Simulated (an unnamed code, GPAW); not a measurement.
## Ga2SO (model structure): second-harmonic generation and kin

Wanted: χ(2) of Ga2SO (model structure) below and across the gap. The structure is a model built here, which may or may not match a known phase. The cell is first relaxed with the unnamed code.

Method: DFT, RPBE, plane-wave PAW (GPAW data sets), scalar-relativistic, independent-particle second-harmonic generation, in GPAW 26.7.0.

## 1. Starting point

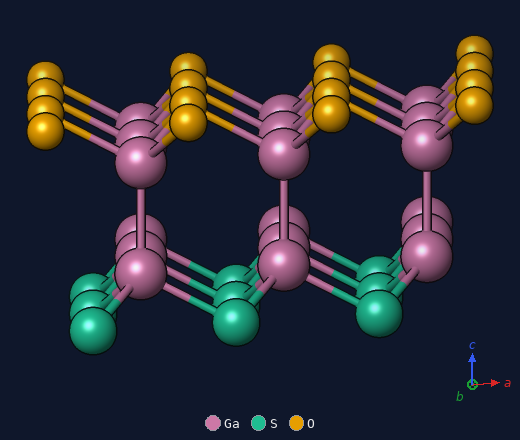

The cell as given, nearly edge on (gallium pink, sulfur teal, oxygen orange). 3×3×1 cells are drawn. Bonds to atoms that aren't drawn are left out. Some periodic images of atoms are drawn too.

The cell holds 4 atoms: 2 Ga, 1 S and 1 O. Cell: a = 3.325 Å, b = 3.325 Å, c = 32.229 Å, α = 90.0°, β = 90.0°, γ = 60.0°. The S of the upper face replaced by O in a single layer of GaS. Vacuum lies along c. The height across the vacuum is the one that the program set for its solve, not the one typed.

## 2. Relaxation

Spectra hang on bond lengths, so the cell is first brought to its minimum.

This step: DFT, RPBE, plane-wave PAW, default files, scalar-relativistic, relaxation (unnamed code).

input.yaml reads:

```yaml
crystal:
  lattice:
    - [3.325040606, -2.9e-09, 0.0]
    - [1.6625203055, 2.879569632, 0.0]
    - [0.0, 0.0, 20.56739631]
  atoms:
    - { symbol: Ga, position: [0.6666666667, 0.6666666667, 0.55464821] }
    - { symbol: Ga, position: [0.6666666667, 0.6666666667, 0.44535179] }
    - { symbol: S, position: [0.3333333333, 0.3333333333, 0.39754954] }
    - { symbol: O, position: [0.0, 0.0, 0.60245046] }
  periodic: [true, true, false]
kpoints:
  mp_grid: { grid: [8, 8, 1] }
scf:
  occupations: { method: fermi_dirac, width: 0.05 }
hamiltonian:
  xc: rpbe
output:
  forces: true
  stress: true
relax:
  f_tol: 0.02
  max_steps: 50
  cell: {}
```

Started as:

```sh
> dft run input.yaml --threads 1 --pin off --max-ram 4096MiB --backend cpu --events-out ev --progress --plain --runs-dir out
```

Numbers of over 12 decimals in the logs are rounded to 6 here.

The program printed:

```text
[...]
cell:  # Å, volume = 325.4181 Å³
    - [3.414563, -2.9712760379714324e-9, 0]
    - [1.707282, 2.957098, 0]
    - [0, 0, 32.228557]
  atoms:
    - { symbol: Ga, position: [0.666667, 0.666667, 0.362883] }
    - { symbol: Ga, position: [0.666667, 0.666667, 0.285071] }
    - { symbol: S, position: [0.333333, 0.333333, 0.247917] }
    - { symbol: O, position: [-9.33464453714557e-18, 0, 0.380475] }
[key lines of the parts left out:]
SCF converged after 8 iterations
Free energy (F): -9053.224658 eV
Fermi energy:    -5.330836 eV
P = ½ c Tr σ = 0.0087 N/m
```

Wall time 48 s (1 thread of Arm Neoverse V2, shared host); peak memory 0.46 GiB.

With the open boundary the program solves in a cell lengthened to 32.2 Å along the normal; volumes below are of that cell.

Relaxation path:

```tsv
step	energy less that of the first step (eV)	largest force component (eV/Å)	volume (Å³)
1	0.0000	5.2702	308.58
2	-1.1539	1.2504	319.13
3	-1.2418	0.3040	320.54
4	-1.2496	0.0481	323.50
5	-1.2498	0.0017	324.60
6	-1.2498	0.0023	324.88
7*	-1.2555	0.0024	324.88
8	-1.2554	0.0006	325.42
9*	-1.2555	0.0006	325.42
```

Relaxation steps marked * repeat the geometry before them on a plane-wave basis chosen anew for their cell, so energy and pressure can jump there.

Forces are held to the 6 operations that the run works with; a distortion that breaks them can't arise in this run.

```tsv
cell as run	before	after	change
a (Å)	3.325	3.415	+2.7 %
b (Å)	3.325	3.415	+2.7 %
```

The atoms that moved most (Å, along periodic axes as changes of fractional coordinates times the final cell, across vacuum about the mean position):

```tsv
atom	dx	dy	dz	length
Ga1	0.000	0.000	0.288	0.288
S3	0.000	0.000	-0.187	0.187
O4	0.000	0.000	-0.129	0.129
Ga2	0.000	0.000	0.028	0.028
```

Final coordinates:

```
Ga S O
1.0
     3.41456    0.00000    0.00000
     1.70728    2.95710    0.00000
     0.00000    0.00000   32.22856
Ga S O
2 1 1
Direct
  0.66667 0.66667 0.36288
  0.66667 0.66667 0.28507
  0.33333 0.33333 0.24792
  0.00000 0.00000 0.38048
```

The relaxation ends with a largest force component of 5.9e-4 eV/Å.

## 3. Ground state

The self-consistent density comes first; it also tells whether there is a gap, which decides the occupations and the need for a Drude term.

This step: DFT, RPBE, plane-wave PAW (GPAW data sets), scalar-relativistic, ground state (GPAW 26.7.0).

The cell differs from the one that the last finished run ended in (c 32.229 → 20.567 Å).

gs.py reads:

```python
from ase import Atoms
from ase.dft.bandgap import bandgap
from gpaw import GPAW, PW, FermiDirac

atoms = Atoms(['Ga', 'Ga', 'S', 'O'],
              cell=[[3.414563072122, -0.000000002972, 0.000000000000],
                    [1.707281538635, 2.957098361795, 0.000000000000],
                    [0.000000000000, 0.000000000000, 20.567396310000]],
              scaled_positions=[[0.666666666667, 0.666666666667, 0.576290525600],
                                [0.666666666667, 0.666666666667, 0.454360943700],
                                [0.333333333333, 0.333333333333, 0.396142378800],
                                [1.000000000000, 1.000000000000, 0.603857621200]],
              pbc=[True, True, False])
atoms.calc = GPAW(mode=PW(450), xc='RPBE', kpts={'size': (8, 8, 1), 'gamma': True},
                  occupations=FermiDirac(0.05), maxiter=150, txt='gs.txt')
print('energy (eV)', atoms.get_potential_energy())
print('Fermi level (eV)', atoms.calc.get_fermi_level())
print('valence electrons', atoms.calc.get_number_of_electrons())
print('gap (eV)', bandgap(atoms.calc, output=None)[0])
print('direct gap (eV)', bandgap(atoms.calc, direct=True, output=None)[0])
atoms.calc.write('gs.gpw')
```

Started as:

```sh
> OMP_NUM_THREADS=1 python gs.py
```

The program printed:

```text
__  _  _
 | _ |_)|_||  |
 |__||  | ||/\| - 26.7.0

Versions:
  Python: 3.12.14
  ASE:    3.29.0
  Numpy:  2.5.5
  Scipy:  1.18.1
  Libxc:  7.0.0

Input parameters:
  mode=PW(ecut=450.000000),
  kpts=MonkhorstPack(size=(8, 8, 1), gamma=True),
  maxiter=150,
  occupations=Occupations(name='fermi-dirac', width=0.05, fixmagmom=False),
  xc=XC(name='RPBE')

Diagonalizing LCAO Hamiltonian
Converting LCAO to pw mode

[...]
|          2 |        -8.702 |     2.000 |
[...]
|         13 |         3.762 |     0.000 |
|         14 |         4.173 |     0.000 |

Gap: 1.518 eV
Transition (v -> c):
  (s=0, k=0, n=8, [0.00, 0.00, 0.00]) -> (s=0, k=0, n=9, [0.00, 0.00, 0.00])
No difference between direct/indirect transitions
vacuum-level: 3.454  # V

--- standard output ---
energy (eV) -16.620607
Fermi level (eV) -1.910474
valence electrons 18.0
gap (eV) 1.518131
direct gap (eV) 1.518131
[key lines of the parts left out:]
Converged in 11 steps
Free energy:     -16.620607
dipole moment: (-12.337619, -7.123128, 0.021709)  # |e|*Ang
```

Numbers from this step:

```
energy                 : -16.62 eV
Fermi energy           : -1.910 eV
gap on the k-mesh      : 1.518 eV
direct gap on the mesh : 1.518 eV
electrons              : 18
```

There is a gap, 1.52 eV on this mesh (points off the mesh can give less).

## 4. Momentum matrix elements

First the matrix elements, on the mesh without point-group folding.

This step: DFT, RPBE, plane-wave PAW (GPAW data sets), scalar-relativistic, bands at fixed density, momentum matrix elements (GPAW 26.7.0).

nlo.py reads:

```python
from ase.dft.bandgap import bandgap
from gpaw import GPAW, FermiDirac
from gpaw.nlopt.matrixel import make_nlodata

calc = GPAW('gs.gpw').fixed_density(kpts={'size': (18, 18, 1), 'gamma': True}, nbands=31, convergence={'bands': 25},
                                    occupations=FermiDirac(0.001), symmetry={'point_group': False, 'time_reversal': True}, txt='nlo.txt')
print('gap (eV)', bandgap(calc, output=None)[0])
print('direct gap (eV)', bandgap(calc, direct=True, output=None)[0])
print('top band over the Fermi level (eV)', min(calc.get_eigenvalues(kpt=k)[24] for k in range(len(calc.get_ibz_k_points()))) - calc.get_fermi_level())
calc.write('nlo.gpw', mode='all')
make_nlodata('nlo.gpw', ni=0, nf=25).write('mml.npz')
```

Started as:

```sh
> OMP_NUM_THREADS=1 python nlo.py
```

The program printed:

```text
Diagonalizing LCAO Hamiltonian
Converting LCAO to pw mode
convergence criteria:
- Maximum integral of absolute [eigenst]ate change: 4e-08 eV^2 / valence electron
maximum number of iterations: 150

SCF iterations
|iter     |      energy | eigst |  dens |
|iter:   1||             | +2.42 |       |
|iter:   2||             | +1.32 |       |
|iter:   3||             | +0.18 |       |
[...]
|iter:   8||             | -5.92 |       |
|iter:   9||             | -6.90 |       |
|iter:  10||             | -7.45c|       |
SCF steps: 10
  __  _  _
 | _ |_)|_||  |
[...]
Python: 3.12.14
  ASE:    3.29.0
  Numpy:  2.5.5
  Scipy:  1.18.1
  Libxc:  7.0.0

Input parameters:
  mode=PW(ecut=450.000000),
  convergence={'bands': 25},
  gpts=array([ 18,  18, 105]),
  kpts=MonkhorstPack(size=(18, 18, 1), gamma=True),
  maxiter=150,
  nbands=31,
  occupations=Occupations(name='fermi-dirac', width=0.001, fixmagmom=False),
  parallel={},
  symmetry=Symmetry(point_group=False),
  xc=XC(name='RPBE')

--- standard output ---
gap (eV) 1.518131
direct gap (eV) 1.518131
top band over the Fermi level (eV) 11.035615
Calculating momentum matrix elements for spin channel 0.
```

## 5. Second-harmonic generation

χ(2) couples two photons to one and vanishes in a crystal with a centre of inversion.

This step: DFT, RPBE, plane-wave PAW (GPAW data sets), scalar-relativistic, independent-particle second-harmonic generation (GPAW 26.7.0).

shg.py reads:

```python
import numpy as np
from gpaw.mpi import world
from gpaw.nlopt.basic import NLOData
from gpaw.nlopt.shg import get_shg

nlodata = NLOData.load('mml.npz', comm=world)
w = np.linspace(0.05, 6, 121)
for pol in ['xxy', 'xxz', 'zxx', 'zzz']:
    x = get_shg(nlodata, freqs=w, eta=0.05, pol=pol, eshift=0, gauge='lg', out_name=f'shg_{pol}.npy')
    np.savetxt(f'shg_{pol}.txt', np.c_[w, x[1].real * 1e12, x[1].imag * 1e12], fmt='%.5g', header='eV, Re and Im chi(2) in pm/V')
```

Started as:

```sh
> OMP_NUM_THREADS=1 python shg.py
```

The program printed:

```text

--- standard output ---
Calculating SHG spectrum (in 1 cores).
Calculation in the lg gauge for element xxy.

Calculating SHG spectrum (in 1 cores).
Calculation in the lg gauge for element xxz.

Calculating SHG spectrum (in 1 cores).
Calculation in the lg gauge for element zxx.

Calculating SHG spectrum (in 1 cores).
Calculation in the lg gauge for element zzz.
```

Read-outs, printed or worked out from the files:

| Item | Value |
| --- | --- |
| largest chi(2) component at low energy | 90.58 nm pm/V |
| largest chi(2) at a resonance | 1798 nm pm/V |

The |χ(2)(−2ω;ω,ω)| by pump photon energy; values in nm pm/V:

```tsv
pump photon energy (eV)	xxy	xxz	zxx	zzz
1	61.7	56.9	227	78.7
2	117	331	235	204
3	162	230	195	561
4	72.7	57.3	139	166
5	75.8	25.6	40.8	206
6	45.7	16.0	153	32.2
```

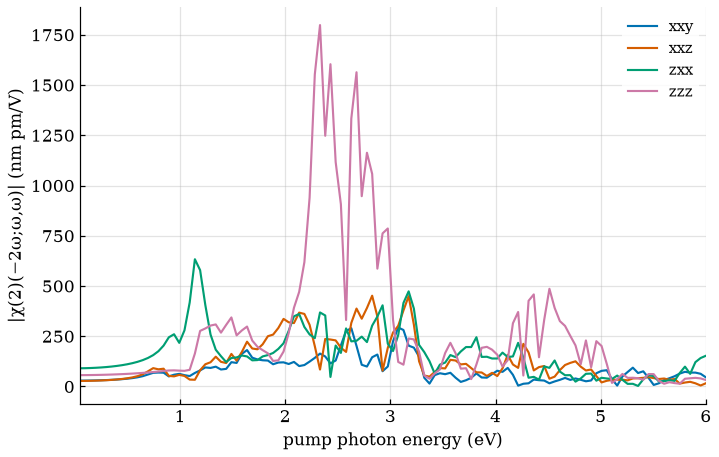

|χ(2)(−2ω;ω,ω)| against pump photon energy.

## 6. Shift current

The shift current is the intrinsic part of the bulk photovoltaic effect.

This step: DFT, RPBE, plane-wave PAW (GPAW data sets), scalar-relativistic, independent-particle shift current (GPAW 26.7.0).

shift.py reads:

```python
import numpy as np
from gpaw.mpi import world
from gpaw.nlopt.basic import NLOData
from gpaw.nlopt.shift import get_shift

nlodata = NLOData.load('mml.npz', comm=world)
w = np.linspace(0.0, 8, 121)
for pol in ['xxy', 'xxz', 'zxx', 'zzz']:
    x = get_shift(nlodata, freqs=w, eta=0.1, pol=pol, eshift=0, Etol=0.01, out_name=f'shift_{pol}.npy')
    np.savetxt(f'shift_{pol}.txt', np.c_[w, x[1].real * 1e6], fmt='%.5g', header='eV, sigma in uA/V^2')
```

Started as:

```sh
> OMP_NUM_THREADS=1 python shift.py
```

The program printed:

```text

--- standard output ---
Calculating shift current (in 1 cores).
Calculation for element xxy.

Calculating shift current (in 1 cores).
Calculation for element xxz.

Calculating shift current (in 1 cores).
Calculation for element zxx.

Calculating shift current (in 1 cores).
Calculation for element zzz.
```

Numbers from this step:

* largest shift conductivity in size: 26.62 nm uA/V²

Table of shift-current conductivity by photon energy; values in nm uA/V²:

```tsv
photon energy (eV)	xxy	xxz	zxx	zzz
0	0	0	0	0
1	0.155	0.207	0.142	0.0463
2	1.95	2.21	2.26	-0.113
3	7.54	10.7	2.78	12.3
4	7.66	10.2	1.83	3.01
5	10.3	0.333	7.49	2.99
6	16.2	10.9	11.3	0.212
7	13.7	19.6	3.26	1.15
8	4.96	13.8	1.20	2.36
```

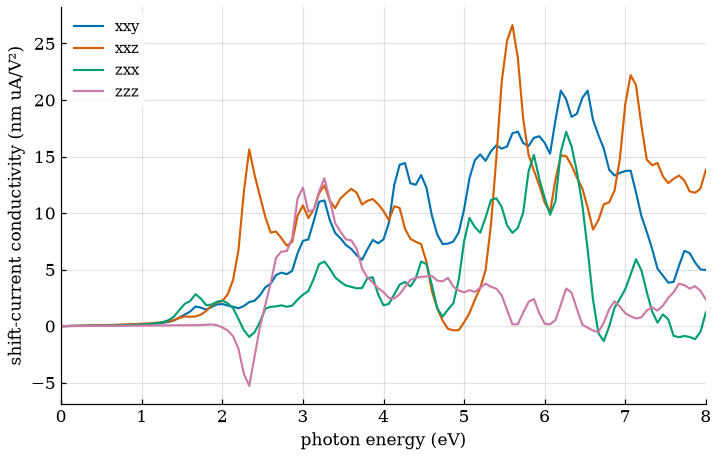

Shift-current conductivity, plotted against photon energy.

## 7. Velocity gauge

The velocity gauge is another way to write the same sum; with enough bands both gauges agree.

This step: DFT, RPBE, plane-wave PAW (GPAW data sets), scalar-relativistic, independent-particle second-harmonic generation (GPAW 26.7.0).

shg.py reads:

```python
import numpy as np
from gpaw.mpi import world
from gpaw.nlopt.basic import NLOData
from gpaw.nlopt.shg import get_shg

nlodata = NLOData.load('mml.npz', comm=world)
w = np.linspace(0.05, 6, 121)
for pol in ['xxy']:
    x = get_shg(nlodata, freqs=w, eta=0.05, pol=pol, eshift=0, gauge='vg', out_name=f'shg_{pol}.npy')
    np.savetxt(f'shg_{pol}.txt', np.c_[w, x[1].real * 1e12, x[1].imag * 1e12], fmt='%.5g', header='eV, Re and Im chi(2) in pm/V')
```

Started as:

```sh
> OMP_NUM_THREADS=1 python shg.py
```

The program printed:

```text

--- standard output ---
Calculating SHG spectrum (in 1 cores).
Calculation in the vg gauge for element xxy.
```

Read-outs, printed or worked out from the files:

```
largest chi(2) component at low energy : 29.13 nm pm/V
largest chi(2) at a resonance          : 293.3 nm pm/V
```

|χ(2)(−2ω;ω,ω)|, xxy against pump photon energy:

```tsv
pump photon energy (eV)	|χ(2)(−2ω;ω,ω)|, xxy (nm pm/V)
0.5	38.9
1.0	61.7
1.5	120
2.0	117
2.5	160
3.0	162
3.5	63.1
4.0	72.7
4.5	19.2
5.0	75.8
5.5	10.7
6.0	45.7
```

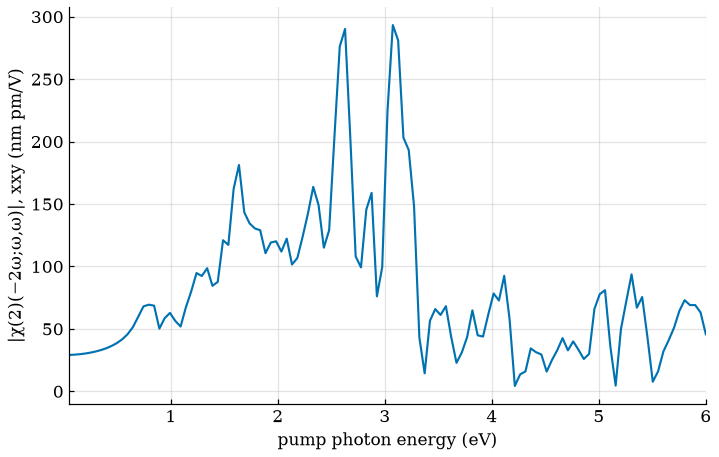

|χ(2)(−2ω;ω,ω)|, xxy, plotted against pump photon energy.

The low-energy χ(2) xxy stays at 29.1 nm pm/V.

## 8. Summary of results

```yaml
largest_chi_2_component_at_low_energy_second_harmonic_generation_zxx: 90.6 nm pm/V
largest_shift_conductivity_in_size_shift_current: 26.6 nm uA/V²
largest_chi_2_component_at_low_energy_velocity_gauge_xxy: 29.1 nm pm/V
```

What this shows: χ(2) at low energy, read on the largest component that both runs hold, changes by under 1 % in “velocity gauge”. The largest component at low energy is 90.6 nm pm/V; the highest resonance of the components run reaches 1798 nm pm/V on the program's fine grid, a height that hangs on mesh and broadening. The velocity gauge needs far more bands than the length gauge, so a difference between the two shows the truncation of the band sum. Heights and fine structure depend on the k-mesh and the broadening typed. These are independent-particle sums without local fields or excitons, and a gap that is too small makes χ(2) too large. The scripts print values over the cell's volume; the tables give them times the cell height, 2.06 nm. Far below the gap xxz and zxx should agree (Kleinman symmetry); they don't here, so these values are doubtful.

[Machine, clock and banner lines and Python warnings are left out of the logs.]

[Logs are printed without paths, hosts, clocks, repeated set-up lines and the standing remarks that a program may print on its own settings, such as how far it seeks lower states.]

[Hosts, paths, dates, database ids (printed as entryN), source tags and the programs' standing remarks are cut or masked in the printed files.]
